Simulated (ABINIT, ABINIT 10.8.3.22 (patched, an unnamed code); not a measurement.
# A GW chain in ABINIT: K2LiAlH6 (Fm-3m)

Wanted: ground state, empty states, screening and self-energy for K2LiAlH6 (Fm-3m).

Main program and level: ABINIT 10.8.3.22 (patched build); LDA and many-body steps on it, plane waves.

## 1. The structure

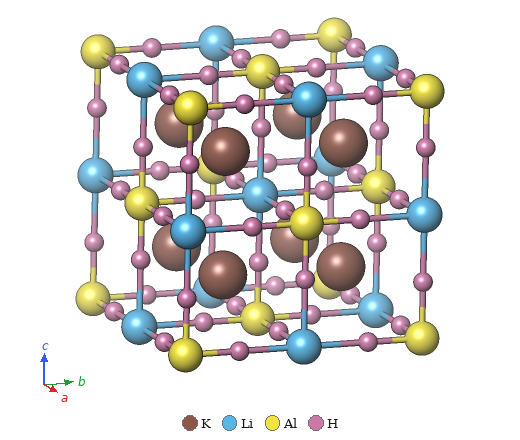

The cell as given, slightly off an axis (potassium brown, lithium blue, aluminium yellow, hydrogen pink). This picture shows the conventional cell, with its axes. Some periodic images of atoms are drawn too.

The cell and positions are those that the Materials Project relaxed with its own functionals (PBE, PBE+U or r2SCAN), kept fixed.

## 2. Ground state

This step: ABINIT 10.8.3.22 (patched build); DFT, LDA, plane waves, norm-conserving pseudopotentials.

The ground-state density comes first.

Contents of run.abi:

```
acell 3*1.0 Angstrom
rprim 
  -0.000000000000 3.880349530400 3.880349530400
  3.880349530400 0.000000000000 3.880349530400
  3.880349530400 3.880349530400 0.000000000000
ntypat 4
znucl 19 3 13 1
natom 10
typat 1 1 2 3 4 4 4 4 4 4
xred 
  0.750000000000 0.750000000000 0.750000000000
  0.250000000000 0.250000000000 0.250000000000
  0.500000000000 0.500000000000 0.500000000000
  0.000000000000 -0.000000000000 -0.000000000000
  0.772107360000 0.227892640000 0.227892640000
  0.772107360000 0.227892640000 0.772107360000
  0.227892640000 0.772107360000 0.772107360000
  0.227892640000 0.772107360000 0.227892640000
  0.227892640000 0.227892640000 0.772107360000
  0.772107360000 0.772107360000 0.227892640000
pp_dirpath "pseudos"
pseudos "K.upf, Li.upf, Al.upf, H.upf"
ecut 33
ngkpt 6 6 6
nshiftk 1
shiftk 0 0 0
kptopt 1
chksymbreak 0
nband 24
occopt 1
tolvrs 1e-10
nstep 60
prtwf 0
optforces 0
optstress 0
indata_prefix "in"
outdata_prefix "out"
tmpdata_prefix "tmp"
```

Command:

```
> abinit run.abi > log
```

Numbers of over 12 decimals in the logs are rounded to 6 here.

Output:

```text
.Version 10.8.3.22 of ABINIT. v10.8.2 released Aug 2026.

 Symmetries : space group Fm -3 m (#225); Bravais cF (face-center cubic)
================================================================================
 Values of the parameters that define the memory need of the present run
     intxc =       0    ionmov =       0      iscf =       7    lmnmax =       6
     lnmax =       6     mgfft =      54  mpssoang =       3    mqgrid =    3001
     natom =      10  nloc_mem =       1    nspden =       1   nspinor =       1
    nsppol =       1      nsym =      48    n1xccc =    2501    ntypat =       4
    occopt =       1   xclevel =       1
-    mband =          24        mffmem =           1         mkmem =          16
       mpw =        7169          nfft =      157464          nkpt =          16
================================================================================
  Rough estimation (10% accuracy) of disk space for files :
================================================================================

--------------------------------------------------------------------------------
------------- Echo of variables that govern the present computation ------------
--------------------------------------------------------------------------------
 -outvars: echo values of preprocessed input variables --------
            acell      1.8897261259E+00  1.8897261259E+00  1.8897261259E+00 Bohr

      chksymbreak           0
             ecut      3.30000000E+01 Hartree
-          fftalg         112

              ixc       -1012
              kpt      0.00000000E+00  0.00000000E+00  0.00000000E+00
                       1.66666667E-01  0.00000000E+00  0.00000000E+00
                       3.33333333E-01  0.00000000E+00  0.00000000E+00
                       5.00000000E-01  0.00000000E+00  0.00000000E+00
                       1.66666667E-01  1.66666667E-01  0.00000000E+00
                       3.33333333E-01  1.66666667E-01  0.00000000E+00
                       5.00000000E-01  1.66666667E-01  0.00000000E+00
                      -3.33333333E-01  1.66666667E-01  0.00000000E+00
                      -1.66666667E-01  1.66666667E-01  0.00000000E+00
   [... 5 further rows ...]
                      -3.33333333E-01  3.33333333E-01  1.66666667E-01
                      -3.33333333E-01  5.00000000E-01  1.66666667E-01
         kptrlatt        6    0    0      0    6    0      0    0    6
          kptrlen      6.22208533E+01
P           mkmem          16
            natom          10
            nband          24
            ngfft          54      54      54
             nkpt          16
            nstep          60
             nsym          48
           ntypat           4
              occ      2.000000  2.000000  2.000000  2.000000  2.000000  2.000000
                       2.000000  2.000000  2.000000  2.000000  2.000000  2.000000
                       2.000000  2.000000  2.000000  0.000000  0.000000  0.000000
                       0.000000  0.000000  0.000000  0.000000  0.000000  0.000000
        optforces           0
        optstress           0
            prtwf           0
            rprim     -0.0000000000E+00  3.8803495304E+00  3.8803495304E+00
[...]
spgroup         225

           tolvrs      1.00000000E-10

             xred      7.5000000000E-01  7.5000000000E-01  7.5000000000E-01
[...]
znucl       19.00000    3.00000   13.00000    1.00000

================================================================================

 chkinp: Checking input parameters for consistency.

================================================================================
== DATASET  1 ==================================================================
-   mpi_nproc: 1, omp_nthreads: -1 (-1 if OMP is not activated)

--- !DatasetInfo
iteration_state: {dtset: 1, }
dimensions: {natom: 10, nkpt: 16, mband: 24, nsppol: 1, nspinor: 1, nspden: 1, mpw: 7169, }
cutoff_energies: {ecut:  33.0, pawecutdg:  -1.0, }
electrons: {nelect:   3.00000000E+01, charge:   0.00000000E+00, occopt:   1.00000000E+00, tsmear:   1.00000000E-02, }

 Real(R)+Recip(G) space primitive vectors, cartesian coordinates (Bohr,Bohr^-1):
 R(1)=  0.0000000  7.3327979  7.3327979  G(1)= -0.0681868  0.0681868  0.0681868
 R(2)=  7.3327979  0.0000000  7.3327979  G(2)=  0.0681868 -0.0681868  0.0681868
 R(3)=  7.3327979  7.3327979  0.0000000  G(3)=  0.0681868  0.0681868 -0.0681868
 Unit cell volume ucvol=  7.8856798E+02 bohr^3
 Angles (23,13,12)=  6.00000000E+01  6.00000000E+01  6.00000000E+01 degrees

 getcut: wavevector=  0.0000  0.0000  0.0000  ngfft=  54  54  54
         ecut(hartree)=     33.000   => boxcut(ratio)=   2.01435

--- Pseudopotential description ------------------------------------------------
- K Generated using ONCVPSP code by D. R. Hamann
- 19.00000   9.00000  180309                  znucl, zion, pspdat
12 -1012 2 -1 2170                            pspcod,pspxc,lmax,lloc,mmax
     nproj     2     2     2
  pspatm : epsatm=    8.21740868
         --- l  ekb(1:nproj) -->
[...]
pspatm: atomic psp has been read  and splines computed

- Li Generated using ONCVPSP code by D. R. Hamann
-  3.00000   3.00000  180309                  znucl, zion, pspdat
12 -1012 1 -1 1944                            pspcod,pspxc,lmax,lloc,mmax
     nproj     2     2     0
[...]
12 -1012 2 -1 1854                            pspcod,pspxc,lmax,lloc,mmax
     nproj     2     2     2
  pspatm : epsatm=    0.57439143
         --- l  ekb(1:nproj) -->
[...]
pspatm: atomic psp has been read  and splines computed

- H Generated using ONCVPSP code by D. R. Hamann
-  1.00000   1.00000  180309                  znucl, zion, pspdat
12 -1012 1 -1 1180                            pspcod,pspxc,lmax,lloc,mmax
     nproj     2     1     0
  pspatm : epsatm=    0.35439867
         --- l  ekb(1:nproj) -->
[...]
1   -0.275071
 pspatm: atomic psp has been read  and splines computed

   6.52492599E+02                                ecore*ucvol(ha*bohr**3)
--------------------------------------------------------------------------------

_setup2: Arith. and geom. avg. npw (full set) are    7141.634    7141.626

================================================================================

--- !BeginCycle
iteration_state: {dtset: 1, }
solver: {iscf: 7, nstep: 60, nline: 4, wfoptalg: 0, }
tolerances: {tolvrs: 1.00E-10, }

     iter   Etot(hartree)      deltaE(h)  residm     vres2
 ETOT  1  -72.799993934388    -7.280E+01 4.508E-02 4.330E+02
 ETOT  2  -72.885244662283    -8.525E-02 1.078E-02 6.674E+00
 ETOT  3  -72.885533958241    -2.893E-04 6.821E-03 1.319E+00
 ETOT  4  -72.885606689692    -7.273E-05 2.593E-03 3.814E-02
 ETOT  5  -72.885610186203    -3.497E-06 2.306E-03 4.760E-03
 ETOT  6  -72.885610495351    -3.091E-07 7.498E-04 1.971E-05
 ETOT  7  -72.885610497872    -2.521E-09 5.507E-04 5.313E-07
 ETOT  8  -72.885610497972    -1.000E-10 2.228E-04 2.384E-08
 ETOT  9  -72.885610497969     2.274E-12 1.266E-04 3.658E-10
 ETOT 10  -72.885610497972    -2.785E-12 1.086E-04 4.194E-12

 At SCF step   10       vres2   =  4.19E-12 < tolvrs=  1.00E-10 =>converged.

--- !ResultsGS
iteration_state: {dtset: 1, }
comment   : Summary of ground state results
lattice_vectors:
- [ -0.0000000,   7.3327979,   7.3327979, ]
- [  7.3327979,   0.0000000,   7.3327979, ]
- [  7.3327979,   7.3327979,   0.0000000, ]
lattice_lengths: [  10.37014,   10.37014,   10.37014, ]
lattice_angles: [ 60.000,  60.000,  60.000, ] # degrees, (23, 13, 12)
lattice_volume:   7.8856798E+02
convergence: {deltae: -2.785E-12, res2:  4.194E-12, residm:  1.086E-04, diffor:  0.000E+00, }
etotal    :  -7.28856105E+01
entropy   :   0.00000000E+00
fermie    :   8.08655080E-02
cartesian_stress_tensor: null
pressure_GPa: null
xred      :
- [  7.5000E-01,   7.5000E-01,   7.5000E-01,  K]
- [  2.5000E-01,   2.5000E-01,   2.5000E-01,  K]
- [  5.0000E-01,   5.0000E-01,   5.0000E-01, Li]
- [  0.0000E+00,   0.0000E+00,   0.0000E+00, Al]
- [  7.7211E-01,   2.2789E-01,   2.2789E-01,  H]
- [  7.7211E-01,   2.2789E-01,   7.7211E-01,  H]
- [  2.2789E-01,   7.7211E-01,   7.7211E-01,  H]
- [  2.2789E-01,   7.7211E-01,   2.2789E-01,  H]
- [  2.2789E-01,   2.2789E-01,   7.7211E-01,  H]
- [  7.7211E-01,   7.7211E-01,   2.2789E-01,  H]
cartesian_forces: null
force_length_stats: {min: null, max: null, mean: null, }

 Integrated electronic density in atomic spheres:
 ------------------------------------------------
 Atom  Sphere_radius  Integrated_density
[...]
================================================================================

 ----iterations are completed or convergence reached----

 Mean square residual over all n,k,spin=   93.285E-08; max=  10.865E-05
 reduced coordinates (array xred) for   10 atoms
[...]
0.772107360000      0.227892640000      0.772107360000
       0.227892640000      0.772107360000      0.772107360000
       0.227892640000      0.772107360000      0.227892640000
       0.227892640000      0.227892640000      0.772107360000
       0.772107360000      0.772107360000      0.227892640000
 rms dE/dt=  0.0000E+00; max dE/dt=  0.0000E+00; dE/dt below (all hartree)
    1       0.000000000000      0.000000000000      0.000000000000
    2       0.000000000000      0.000000000000      0.000000000000
    3       0.000000000000      0.000000000000      0.000000000000
    4       0.000000000000      0.000000000000      0.000000000000
    5       0.000000000000      0.000000000000      0.000000000000
    6       0.000000000000      0.000000000000      0.000000000000
    7       0.000000000000      0.000000000000      0.000000000000
    8       0.000000000000      0.000000000000      0.000000000000
    9       0.000000000000      0.000000000000      0.000000000000
   10       0.000000000000      0.000000000000      0.000000000000

 cartesian coordinates (angstrom) at end:
[...]
6      3.880350     5.992093     3.880350
    7      5.992093     3.880350     3.880350
    8      3.880350     1.768606     3.880350
    9      3.880350     3.880350     1.768606
   10      3.880350     3.880350     5.992093
 length scales=  1.889726125908  1.889726125908  1.889726125908 bohr
              =  1.000000000000  1.000000000000  1.000000000000 angstroms
 prteigrs : about to open file out_EIG
 Fermi (or HOMO) energy (hartree) =   0.08087   Average Vxc (hartree)=  -0.32890
 Eigenvalues (hartree) for nkpt=  16  k points:
 kpt#   1, nband= 24, wtk=  0.00463, kpt=  0.0000  0.0000  0.0000 (reduced coord)
  -1.54991   -0.97939   -0.97726   -0.38517   -0.38517   -0.38517   -0.37803   -0.37803
  -0.37803   -0.17227   -0.02700   -0.02700   -0.02700    0.05986    0.05986    0.16004
   0.26981    0.26981    0.26981    0.29146    0.29146    0.29146    0.37182    0.37190
 prteigrs : prtvol=0 or 1, do not print more k-points.

--- !EnergyTerms
iteration_state     : {dtset: 1, }
comment             : Components of total free energy in Hartree
kinetic             :  2.98856632056693E+01
hartree             :  1.54514037909916E+01
xc                  : -1.72556833283564E+01
Ewald energy        : -4.68009252433050E+01
psp_core            :  8.27439883161490E-01
local_psp           : -5.89489067032401E+01
non_local_psp       :  3.95539789710716E+00
total_energy        : -7.28856104979721E+01
total_energy_eV     : -1.98331849903445E+03
band_energy         : -1.18961083791517E+01

== END DATASET(S) ==============================================================
================================================================================

 -outvars: echo values of variables after computation  --------
           etotal     -7.2885610498E+01
            nband          24
             nkpt          16
          spgroup         225
 [... the other variables as echoed above ...]

 Calculation completed.
```

It took 1.8 min on 1 MPI rank of Arm Neoverse V1, shared host; peak memory 0.13 GiB.

Numbers from this step:

```
total energy               : -1983.3185 eV
gap                        : 2.154 eV
k of the valence top       : 0.5, 0.5, 0
k of the conduction bottom : 0, 0, 0
least direct gap           : 2.726 eV
```

The gap is indirect, with the least direct gap 0.57 eV higher.

(Part 1 of 3 ends here.)

[Paths, hosts, dates, memory and timing lines, banners, echoed tables and standing remarks are left out of the program output.]

[Logs are printed without paths, hosts, clocks, repeated set-up lines and the standing remarks that a program may print on its own settings, such as how far it seeks lower states.]

[Runs of the session that timed out or met a known fault of the program may be left out.]

[Hosts, paths, dates, database ids (printed as entryN), source tags and the programs' standing remarks are cut or masked in the printed files.]

[G0W0 gaps are taken among the corrected bands and points alone; a level outside them can change the order at an edge.]

[Where the unnamed code stands beside ABINIT at settings called matched, ABINIT's density can come from a denser mesh and the files from another edition; pairs whose starting gaps differed by over 0.03 eV were left out, so agreement reads better than it is.]
